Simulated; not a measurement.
# MoSe₂ and WSe₂: how the bands change down the column

MoSe₂ and WSe₂ in single layers of one structure, both computed with r²SCAN and spin–orbit coupling. They differ in one element alone, Mo and W, which stand in one column of the periodic table. Each panel has its zero at its own valence-band top.

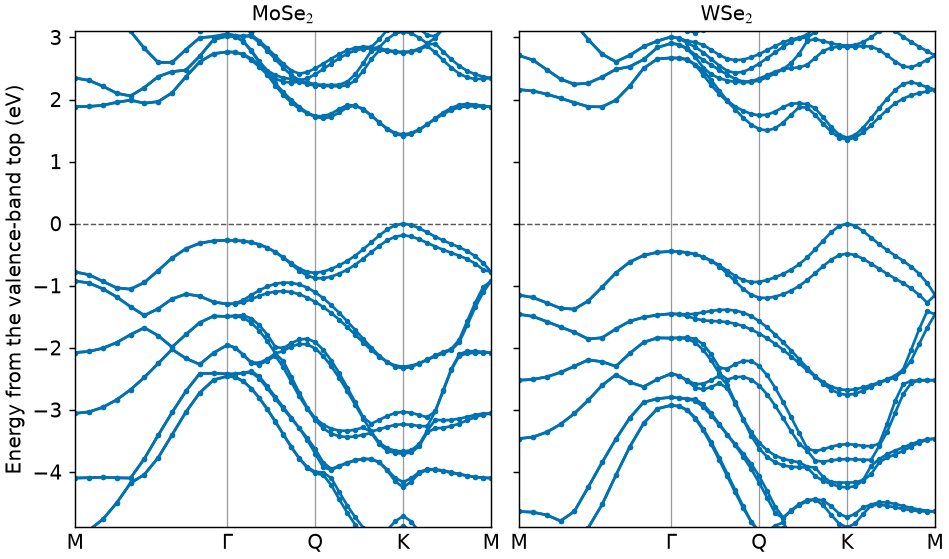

```
compound  a (Å)  gap on the path (eV)    kind  valence top  conduction bottom
   MoSe₂   3.32                  1.42  direct            K                  K
    WSe₂   3.31                  1.35  direct            K                  K
```

From MoSe₂ to WSe₂ the gap falls, from 1.42 to 1.35 eV. Both gaps are direct on this path. Spin–orbit coupling is included.

Measured cost of the runs behind these results (r2SCAN, spin-orbit, 3 atoms, k-mesh 12×12×1, cutoff 500 eV), on shared hosts:

| run | formula | hardware | wall time |
| --- | --- | --- | --- |
| SCF, fields at the nuclei and bands | MoSe2 | 4 threads of Arm Neoverse V2 | 70 s |
| SCF and bands | WSe2 | 4 threads of Intel Xeon at 2.50GHz (Skylake/Cascade Lake) | 2.1 min |
